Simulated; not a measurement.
# Band structure of RbBr

RbBr in the cubic space group Fm3̄m, with a = 7.017 Å. The bands below were calculated with the PBE functional (a plane-wave cutoff of 420 eV and 6 × 6 × 6 k-points). Dots are the computed points. Zero is the top of the valence band.

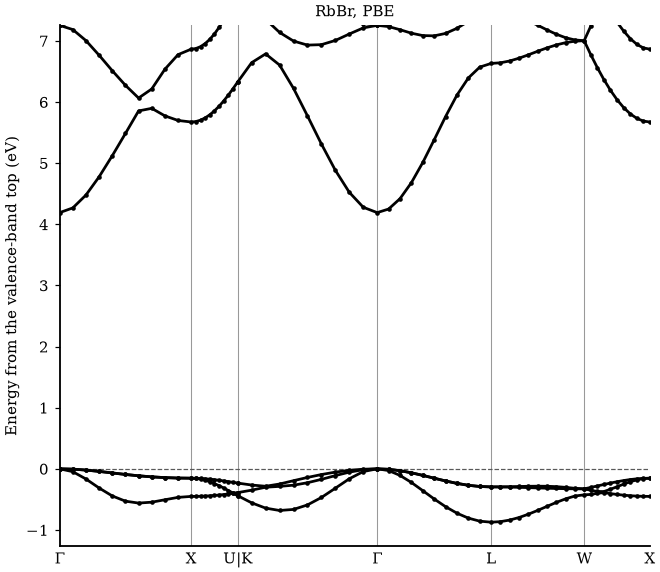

Both band edges lie at Γ on this path. The gap is 4.19 eV and direct on this path, to within 0.01 eV. The top valence bands (3 of them) reach down to −0.9 eV. Gaps from PBE tend to fall short of measured ones, often by a third or more. The run leaves out spin–orbit coupling, which splits some of these bands by up to a few tenths of an eV.

```
point  highest filled (eV)  lowest empty (eV)  difference (eV)
    Γ                 0.00               4.19             4.19
    X                −0.15               5.67             5.83
    U                −0.23               6.33             6.56
    K                −0.23               6.33             6.56
    L                −0.30               6.63             6.93
    W                −0.33               7.00             7.33
```

Cost of the run (SCF and bands, PBE, RbBr, 2 atoms, k-mesh 6×6×6, cutoff 420 eV): 1.7 s of wall time on 1 × NVIDIA GB200 (shared by up to 2 runs) with 24 threads of Arm Neoverse V2, shared host.
